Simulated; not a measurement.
Consider InP.

```cif
data_structure
_symmetry_space_group_name_H-M 'P 1'
_symmetry_Int_Tables_number 1
_cell_length_a 4.2146
_cell_length_b 4.2146
_cell_length_c 4.2146
_cell_angle_alpha 60.000
_cell_angle_beta 60.000
_cell_angle_gamma 60.000
_cell_volume 52.94
loop_
_atom_site_label
_atom_site_type_symbol
_atom_site_fract_x
_atom_site_fract_y
_atom_site_fract_z
_atom_site_occupancy
In1 In 0.98973 0.99384 0.00616 1
P1 P 0.78808 0.77285 0.72715 1
```

Space group P1; not relaxed (largest force 1.7 eV/Å); PAW files of the earlier set (soft_1).

These are results of DFT PBE, scalar-relativistic, plane waves, PAW, not measurements.

**What will maps of the valence pseudo-density and electron localisation function show?**

In–P (2.42 Å): ρ at the midpoint is about 0.54 e/Å³; the ELF peaks at about 0.90 in the valence shell of P, 0.8 Å from its nucleus, and is about 0.55 at the midpoint.
In–P (2.49 Å): ρ at the midpoint is about 0.49 e/Å³; the ELF peaks at about 0.90 in the valence shell of P, 0.8 Å from its nucleus, and is about 0.55 at the midpoint.

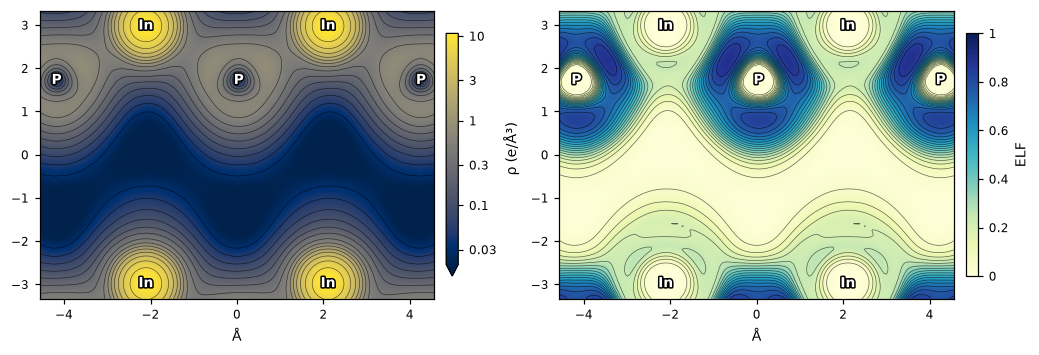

Computed valence pseudo-density and electron localisation function on the (11̄0) plane of the conventional cell, in this order. 

Time and hardware: the PBE single point behind this (2 atoms in its input) took 14 s on one thread of AMD EPYC 9R45 (Zen 5), with a peak memory of 0.69 GiB. Launch command: `dft run input.yaml --threads 1 --pin off --max-ram 2048MiB --backend cpu --events-out ev --progress --plain --runs-dir out`. The host was shared, so the time is rough. The program was a development build.
